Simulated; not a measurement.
## SrBi2O6 (P-31m): refractive index against wavelength

The refractive index of SrBi2O6 (P-31m) along x below the direct gap (1.69 eV on the mesh) is read from one computed spectrum, n = √(Re ε). x, y and z are the Cartesian axes of the input cell.

It takes space group P-31m (No. 162, trigonal). The conventional cell has a = 5.541 Å, b = 5.541 Å, c = 5.340 Å, α = 90.00°, β = 90.00°, γ = 120.00°. Around Bi on site d lie 6 O at 2.12 Å. Sr on site a is surrounded by 6 O at 2.54 Å. Around O on site k lie 2 Bi at 2.12 Å.

Method: PBE, independent particles, k-mesh 6×6×4 with interpolation inside its cells, Gaussian parameter 0.1 eV.

Launch of the response step: `dft run input.yaml --threads 4 --pin off --max-ram 8192MiB --backend cpu --events-out ev --progress --plain --runs-dir out`. The run took 88 s, on 4 threads of Intel(R) Xeon(R) Platinum 8488C (Sapphire Rapids), on a shared host.

```tsv
wavelength (nm)	photon energy E (eV)	n
3000	0.413	2.2692
2000	0.620	2.2784
1550	0.800	?
1310	0.946	2.3023
1064	1.165	2.3271
```

In the single-oscillator model n² − 1 = E₀E_d/(E₀² − E²), so 1/(n² − 1) = E₀/E_d − E²/(E₀E_d) is linear in E².

Working, on the rows shown:

| x = E² (eV²) | y = 1/(n² − 1) |
| --- | --- |
| 0.170801 | 0.241006 |
| 0.384302 | 0.2386 |
| 0.895757 | 0.232526 |
| 1.35784 | 0.22648 |

Means: x̄ = 0.70218, ȳ = 0.23465. Σ(x − x̄)(y − ȳ) = -0.0104, Σ(x − x̄)² = 0.8508. Slope = -0.0104 / 0.8508 = -0.01223; intercept = ȳ − slope · x̄ = 0.24324. Turned back into n, the line misses the rows shown by at most 0.00096.

Q: What does the fit predict for the withheld row, and how well does it do?

A: At x = 0.63984 the line gives y = 0.23542, that is 2.2908. The run gave 2.2899, so the interpolation is off by 0.00091, 1.6 % of the range in the table.

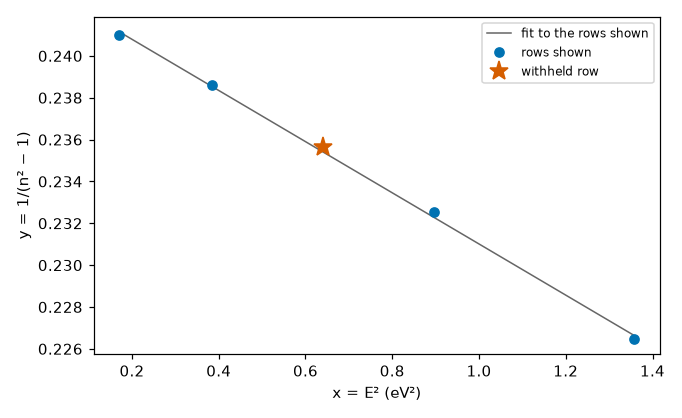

Refitted with all rows, the slope is -0.01224 and the intercept 0.24329. These give E₀ = √(intercept/−slope) = 4.46 eV and E_d = E₀/intercept = 18.3 eV; E₀ is 2.6 times the direct gap. The electronic limit at long wavelengths, without lattice vibrations, is n = √(1 + 1/intercept) = 2.261. Excitons are left out and so are local fields. Spin-orbit coupling is left out.

[Logs are printed without paths, hosts, clocks, repeated set-up lines and the standing remarks that a program may print on its own settings, such as how far it seeks lower states.]
